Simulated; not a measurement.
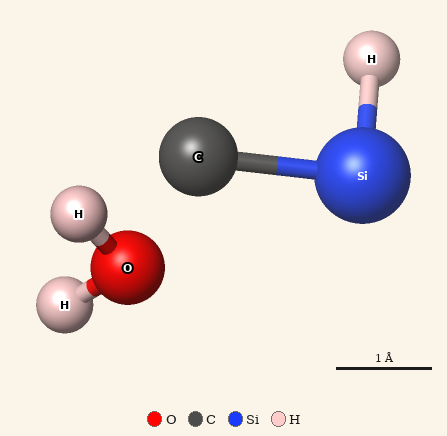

**Figure 1.** The starting structure (ball-and-stick view, seen at a tilt). Bond lengths as drawn: C–Si 1.76 Å, H–O 0.98 Å and H–Si 1.54 Å.

**Geometry relaxation, with input and output: CH3OSi**

- system: CH3OSi, multiplicity 2
- method: UKS PBE0-D4/def2-TZVP

Figures and captions count atoms from 1; the log counts them from 0 in places.

The input
```yaml
crystal:
  periodic: [false, false, false]
  atoms:
    - {symbol: O, position_ang: [-0.013932, 1.144528, 0.201716]}
    - {symbol: C, position_ang: [0.283367, -0.536292, 0.086976]}
    - {symbol: Si, position_ang: [-1.015923, -1.499998, -0.599290]}
    - {symbol: H, position_ang: [-0.228880, -2.814320, -0.479739]}
    - {symbol: H, position_ang: [0.707578, 1.512040, -0.352597]}
    - {symbol: H, position_ang: [0.247681, 1.332312, 1.128466]}
basis:
  gaussian: {orbitals: def2-TZVP}
magnetization: {spin_polarized: true, initial_magnetization: 1}
hamiltonian: {xc: pbe0, dispersion: d4}
relax: {f_tol: 0.005, max_steps: 200}
```

Launched with:
```bash
dft run in.yaml --threads 2 --pin off --events-out ev --progress --plain --max-ram 4352MiB
```

The program's output
```
Functional definition: PBE0
  name "PBE0"
  cite "Adamo & Barone, J. Chem. Phys. 110, 6158 (1999) doi:10.1063/1.478522"
  cite "Perdew, Burke & Ernzerhof, Phys. Rev. Lett. 77, 3865 (1996) doi:10.1103/PhysRevLett.77.3865"
  parent pbe
  parameter a = 0.25
  parameter kappa = 0.804
  parameter beta = 0.06672455060314922
  exchange = (1 - a)*pbe_x(kappa = kappa, mu = beta*pi^2/3) + a*exact_x
  correlation = pbe_c(beta = beta)
731 factors; their error is unknown
mean field evaluation 1: about -10992.0257 eV, gradient 3.7e1 eV
mean field evaluation 2: about -10965.3109 eV, gradient 6.9e1 eV
mean field evaluation 4: about -10998.4755 eV, gradient 7.3e0 eV
mean field evaluation 8: about -10998.7571 eV, gradient 1.3e-1 eV
mean field evaluation 16: about -10998.7949 eV, gradient 3.1e-3 eV
mean field evaluation 32: about -10998.7949 eV, gradient 4.1e-5 eV
mean field -10998.79493189 eV, -404.1982584959 hartree, gradient 1.1e-5 eV, S^2 0.772674; 4 other end points of the search recorded, 0 dependent functions left out
the calculation of the forces begins
reference -10998.79495654 eV, -404.1982594019 hartree; 16, 15 occupied and 101, 102 virtual orbitals, 731 factors
relax step   1: F+E_penalty+E_count = -10998.87179786 eV  Δ(F+E_penalty+E_count) = +0.000e0 eV  max|allowed force component| = 8.993e-1 eV/Å  Δτ_max = 0.0000 Å  (86 SCF iters, accepted)
these checks for a lower state are left out or cut short: starts, cluster_reference, orbital_swaps, neighbouring_geometries, increment
731 factors; their error is unknown
mean field -10998.81514245 eV, -404.1990012205 hartree, gradient 1.7e-5 eV, S^2 0.772270; 0 other end points of the search recorded, 0 dependent functions left out
the calculation of the forces begins
reference -10998.81516699 eV, -404.1990021221 hartree; 16, 15 occupied and 101, 102 virtual orbitals, 731 factors
relax step   2: F+E_penalty+E_count = -10998.89218666 eV  Δ(F+E_penalty+E_count) = -2.039e-2 eV  max|allowed force component| = 4.493e-1 eV/Å  Δτ_max = 0.0425 Å  (52 SCF iters, accepted)
these checks for a lower state are left out or cut short: starts, cluster_reference, orbital_swaps, neighbouring_geometries, increment
731 factors; their error is unknown
mean field -10998.82299134 eV, -404.1992896618 hartree, gradient 1.3e-5 eV, S^2 0.771839; 0 other end points of the search recorded, 0 dependent functions left out
the calculation of the forces begins
reference -10998.82301584 eV, -404.1992905620 hartree; 16, 15 occupied and 101, 102 virtual orbitals, 731 factors
relax step   3: F+E_penalty+E_count = -10998.89982558 eV  Δ(F+E_penalty+E_count) = -7.639e-3 eV  max|allowed force component| = 2.219e-1 eV/Å  Δτ_max = 0.0167 Å  (46 SCF iters, accepted)
these checks for a lower state are left out or cut short: starts, cluster_reference, orbital_swaps, neighbouring_geometries, increment
731 factors; their error is unknown
mean field evaluation 64: about -10998.8290 eV, gradient 1.4e-4 eV
mean field -10998.82895903 eV, -404.1995089703 hartree, gradient 2.5e-5 eV, S^2 0.771620; 0 other end points of the search recorded, 0 dependent functions left out
the calculation of the forces begins
reference -10998.82898352 eV, -404.1995098702 hartree; 16, 15 occupied and 101, 102 virtual orbitals, 731 factors
relax step   4: F+E_penalty+E_count = -10998.90565579 eV  Δ(F+E_penalty+E_count) = -5.830e-3 eV  max|allowed force component| = 1.410e-1 eV/Å  Δτ_max = 0.0209 Å  (47 SCF iters, accepted)
these checks for a lower state are left out or cut short: starts, cluster_reference, orbital_swaps, neighbouring_geometries, increment
731 factors; their error is unknown
mean field -10998.83115114 eV, -404.1995895290 hartree, gradient 1.3e-5 eV, S^2 0.772065; 0 other end points of the search recorded, 0 dependent functions left out
the calculation of the forces begins
reference -10998.83117574 eV, -404.1995904330 hartree; 16, 15 occupied and 101, 102 virtual orbitals, 731 factors
relax step   5: F+E_penalty+E_count = -10998.90769984 eV  Δ(F+E_penalty+E_count) = -2.044e-3 eV  max|allowed force component| = 4.594e-2 eV/Å  Δτ_max = 0.0218 Å  (48 SCF iters, accepted)
these checks for a lower state are left out or cut short: starts, cluster_reference, orbital_swaps, neighbouring_geometries, increment
731 factors; their error is unknown
mean field -10998.83128264 eV, -404.1995943615 hartree, gradient 2.7e-5 eV, S^2 0.771939; 0 other end points of the search recorded, 0 dependent functions left out
the calculation of the forces begins
reference -10998.83130723 eV, -404.1995952651 hartree; 16, 15 occupied and 101, 102 virtual orbitals, 731 factors
relax step   6: F+E_penalty+E_count = -10998.90785577 eV  Δ(F+E_penalty+E_count) = -1.559e-4 eV  max|allowed force component| = 1.265e-2 eV/Å  Δτ_max = 0.0091 Å  (48 SCF iters, accepted)
these checks for a lower state are left out or cut short: starts, cluster_reference, orbital_swaps, neighbouring_geometries, increment
731 factors; their error is unknown
mean field -10998.83129076 eV, -404.1995946599 hartree, gradient 2.7e-5 eV, S^2 0.771897; 0 other end points of the search recorded, 0 dependent functions left out
the calculation of the forces begins
reference -10998.83131536 eV, -404.1995955639 hartree; 16, 15 occupied and 101, 102 virtual orbitals, 731 factors
relax step   7: F+E_penalty+E_count = -10998.90787123 eV  Δ(F+E_penalty+E_count) = -1.546e-5 eV  max|allowed force component| = 9.242e-3 eV/Å  Δτ_max = 0.0068 Å  (48 SCF iters, accepted)
these checks for a lower state are left out or cut short: starts, cluster_reference, orbital_swaps, neighbouring_geometries, increment
731 factors; their error is unknown
mean field -10998.83132222 eV, -404.1995958158 hartree, gradient 2.5e-5 eV, S^2 0.771887; 0 other end points of the search recorded, 0 dependent functions left out
the calculation of the forces begins
reference -10998.83134681 eV, -404.1995967197 hartree; 16, 15 occupied and 101, 102 virtual orbitals, 731 factors
relax step   8: F+E_penalty+E_count = -10998.90790502 eV  Δ(F+E_penalty+E_count) = -3.379e-5 eV  max|allowed force component| = 1.458e-3 eV/Å  Δτ_max = 0.0042 Å  (47 SCF iters, accepted)
731 factors; their error is unknown
mean field evaluation 96: about -10998.7958 eV, gradient 2.2e-1 eV
mean field evaluation 128: about -10998.1145 eV, gradient 4.4e0 eV
```

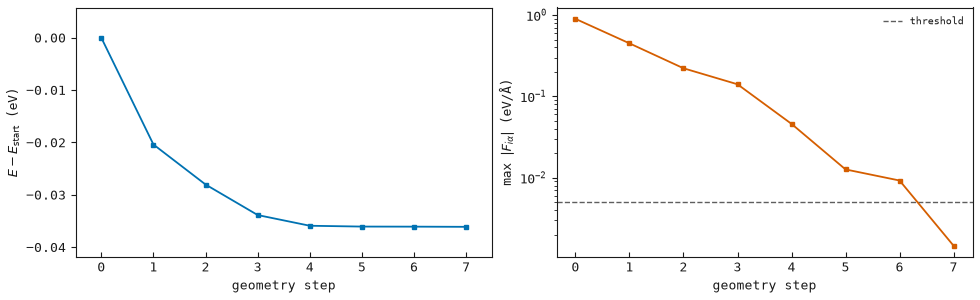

**Figure 2.** Progress of the relaxation, step by step (the first geometry is step 0 here and step 1 in the log).

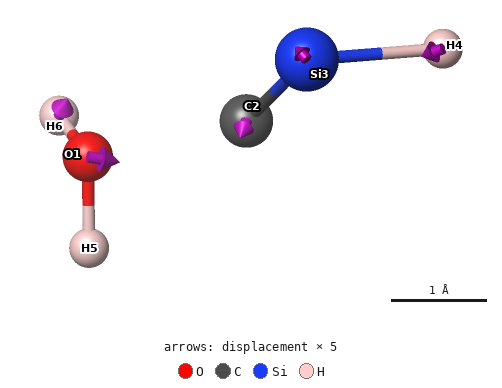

**Figure 3.** The starting structure with the displacements as pink arrows, magnified 5 times (ball-and-stick view, seen at a tilt). The two geometries are laid on each other by the best rigid fit. The largest move after the best rigid fit is that of O1, 0.073 Å. Largest moves by element: O 0.073 Å, H 0.060 Å, C 0.049 Å, Si 0.041 Å. Distances before and after: Si3–H4 1.537 → 1.517 Å, C2–Si3 1.757 → 1.739 Å, O1–H5 0.981 → 0.967 Å. Among the angles that change: H5–O1–H6 105.4° → 108.3°. The energy falls by 0.036 eV in 7 geometry steps. The largest force component goes from 0.9 to 0.0015 eV/Å. (Atoms are counted from 1 in the order of the input.)

```
mean field -10998.83132222 eV, -404.1995958158 hartree, gradient 2.0e-5 eV, S^2 0.771887; 5 other end points of the search recorded, 0 dependent functions left out
the calculation of the forces begins
reference -10998.83134681 eV, -404.1995967196 hartree; 16, 15 occupied and 101, 102 virtual orbitals, 731 factors
Total energy: -10998.90792961 eV, -404.2024110858 hartree
Atom 0 at     0.030686     1.087926     0.192115 Å, force     0.000330    -0.000711    -0.000098 eV/Å
Atom 1 at     0.279336    -0.512158     0.044191 Å, force     0.000120    -0.001459    -0.000586 eV/Å
Atom 2 at    -1.027181    -1.486581    -0.562901 Å, force     0.000577     0.001232     0.000286 eV/Å
Atom 3 at    -0.214946    -2.763621    -0.464728 Å, force    -0.000134     0.000383     0.000335 eV/Å
Atom 4 at     0.713439     1.514002    -0.343928 Å, force    -0.000490     0.000416     0.000083 eV/Å
Atom 5 at     0.198558     1.298702     1.120782 Å, force    -0.000402     0.000140    -0.000020 eV/Å
Dipole moment:     0.309221     1.066464     0.265791 e Å
```

Trajectory as extended XYZ (Å, eV, eV/Å), 8 frames, from step=1 to step=8
```
6
Properties=species:S:1:pos:R:3:forces:R:3 step=1 energy=-10998.87180
O    -0.0139    1.1445    0.2017    0.8993   0.1345   0.2744
C     0.2834   -0.5363    0.0870   -0.3728  -0.0777  -0.1646
Si   -1.0159   -1.5000   -0.5993    0.4254   0.0421   0.1878
H    -0.2289   -2.8143   -0.4797   -0.1047   0.2936   0.0005
H     0.7076    1.5120   -0.3526   -0.5610  -0.2454   0.2919
H     0.2477    1.3323    1.1285   -0.2862  -0.1471  -0.5899
6
Properties=species:S:1:pos:R:3:forces:R:3 step=2 energy=-10998.89219
O    -0.0060    1.1236    0.1984    0.4493  -0.0295   0.1413
C     0.2915   -0.5465    0.0836   -0.3055   0.0732  -0.1167
Si   -1.0192   -1.4836   -0.5938    0.2389   0.0112   0.1043
H    -0.2215   -2.7736   -0.4702   -0.0413   0.0485  -0.0104
H     0.6996    1.5014   -0.3513   -0.1989  -0.0630   0.0399
H     0.2355    1.3170    1.1188   -0.1424  -0.0403  -0.1584
6
Properties=species:S:1:pos:R:3:forces:R:3 step=3 energy=-10998.89983
O     0.0069    1.1187    0.1994    0.0363  -0.2219  -0.0068
C     0.2794   -0.5414    0.0733   -0.0757   0.1570  -0.0126
Si   -1.0198   -1.4895   -0.5895   -0.0080   0.0474   0.0076
H    -0.2179   -2.7672   -0.4670    0.0307  -0.0448   0.0053
H     0.7010    1.5043   -0.3481    0.0503   0.0472  -0.1101
H     0.2302    1.3134    1.1174   -0.0335   0.0150   0.1166
6
Properties=species:S:1:pos:R:3:forces:R:3 step=4 energy=-10998.90566
O     0.0165    1.1007    0.1976   -0.0162  -0.1410  -0.0163
C     0.2714   -0.5241    0.0649    0.0179   0.1149   0.0213
Si   -1.0215   -1.4834   -0.5838   -0.0733  -0.0235  -0.0281
H    -0.2108   -2.7556   -0.4613    0.0173  -0.0517  -0.0025
H     0.7027    1.4997   -0.3509    0.0597   0.0626  -0.0721
H     0.2217    1.3010    1.1190   -0.0054   0.0387   0.0976
6
Properties=species:S:1:pos:R:3:forces:R:3 step=5 energy=-10998.90770
O     0.0314    1.0849    0.1962   -0.0029   0.0287   0.0074
C     0.2706   -0.5135    0.0558   -0.0210  -0.0353  -0.0190
Si   -1.0275   -1.4874   -0.5744    0.0298   0.0459   0.0177
H    -0.2105   -2.7590   -0.4638    0.0036  -0.0215   0.0005
H     0.7075    1.5093   -0.3497   -0.0024  -0.0089  -0.0061
H     0.2084    1.3039    1.1214   -0.0071  -0.0090  -0.0005
6
Properties=species:S:1:pos:R:3:forces:R:3 step=6 energy=-10998.90786
O     0.0306    1.0884    0.1941   -0.0075  -0.0122  -0.0052
C     0.2754   -0.5134    0.0481   -0.0056  -0.0008  -0.0028
Si   -1.0277   -1.4866   -0.5691    0.0110   0.0069   0.0065
H    -0.2124   -2.7612   -0.4625   -0.0035  -0.0022  -0.0026
H     0.7108    1.5120   -0.3471   -0.0001   0.0019   0.0127
H     0.2032    1.2990    1.1220    0.0058   0.0065  -0.0086
6
Properties=species:S:1:pos:R:3:forces:R:3 step=7 energy=-10998.90787
O     0.0306    1.0881    0.1919   -0.0024  -0.0019   0.0082
C     0.2770   -0.5127    0.0476    0.0028  -0.0007  -0.0092
Si   -1.0284   -1.4870   -0.5623    0.0045   0.0019  -0.0027
H    -0.2127   -2.7622   -0.4671   -0.0037  -0.0012   0.0048
H     0.7141    1.5121   -0.3447    0.0000  -0.0007  -0.0032
H     0.1993    1.3000    1.1202   -0.0012   0.0026   0.0021
6
Properties=species:S:1:pos:R:3:forces:R:3 step=8 energy=-10998.90791
O     0.0307    1.0879    0.1921    0.0003  -0.0007  -0.0001
C     0.2793   -0.5122    0.0442    0.0001  -0.0015  -0.0006
Si   -1.0272   -1.4866   -0.5629    0.0006   0.0012   0.0003
H    -0.2149   -2.7636   -0.4647   -0.0001   0.0004   0.0003
H     0.7134    1.5140   -0.3439   -0.0005   0.0004   0.0001
H     0.1986    1.2987    1.1208   -0.0004   0.0001   0.0000
```

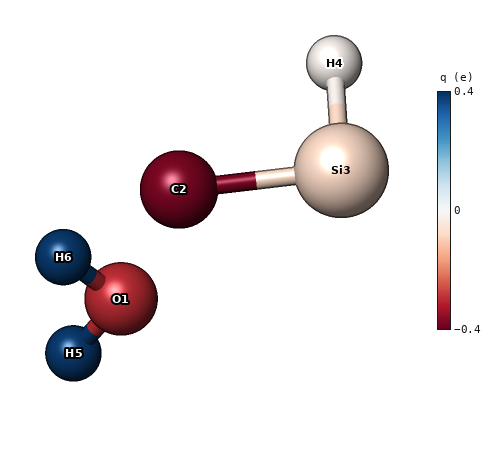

**Figure 4.** Mulliken charges, as the colour of each atom (ball-and-stick view, seen at a tilt; atoms are numbered from 1 in the order of the input). By element: O −0.30, C −0.38, Si −0.08 and H −0.02 to +0.38 e.

Summary

- outcome: converged
- total energy: −10998.9079 eV
- mean-field energy: −10998.8313 eV
- dispersion energy: −0.0766 eV
- ⟨S²⟩: 0.772
- SCF solution under orbital rotations: stable
- largest force (length of the vector) at the end: 0.002 eV/Å
- dipole moment: 5.48 D
- hardware: 2 threads of Arm Neoverse V1, 23 GiB of memory available, shared host
- wall time: 26 s (CPU time 50 s)
- peak memory: 0.33 GiB
